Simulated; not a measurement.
# CaS: which phonons feel the volume

Oldhamite (CaS), cubic, space group Fm3̄m (No. 225); a = 5.564 Å. Phonons computed with LDA by density-functional perturbation theory on 4 × 4 × 4 wavevectors (a plane-wave cutoff of 420 eV and 8 × 8 × 8 k-points).

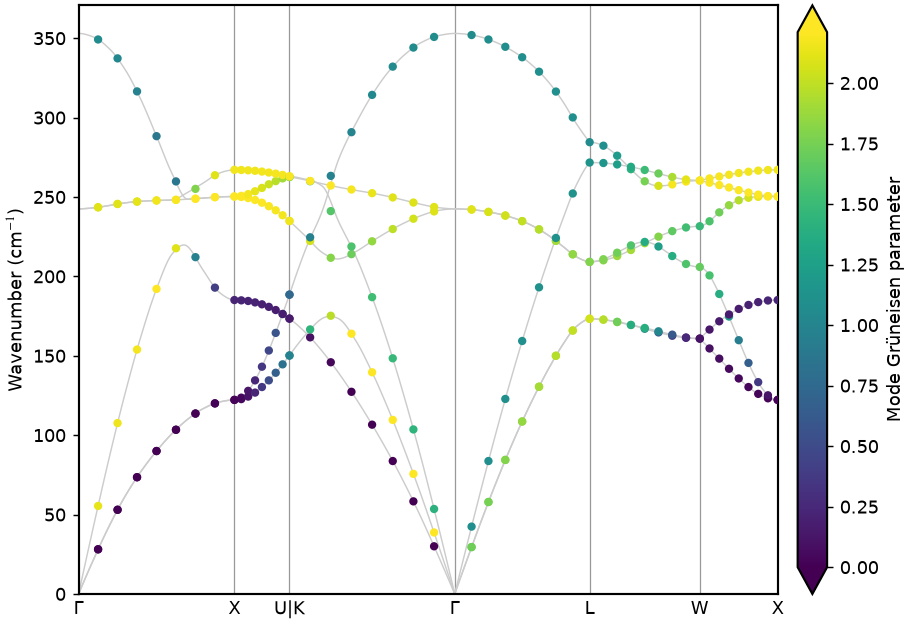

The Grüneisen parameter of a mode, −d ln ω / d ln V, tells how its frequency responds to a change of volume; here it comes from phonons at 98.5 and 101.5 % of the volume. Apart from Γ itself it runs on this path from −0.07 (between X and Γ, about 50 % of the way from X, 90.0 cm⁻¹) to 2.34 (between K and Γ, about 50 % of the way from K, 140 cm⁻¹).

The run (DFPT phonons, LDA, CaS, 2 atoms, k-mesh 8×8×8, cutoff 420 eV, q-mesh 4×4×4) took 39 s on 4 threads of Intel Xeon Platinum 8488C (Sapphire Rapids), shared host.
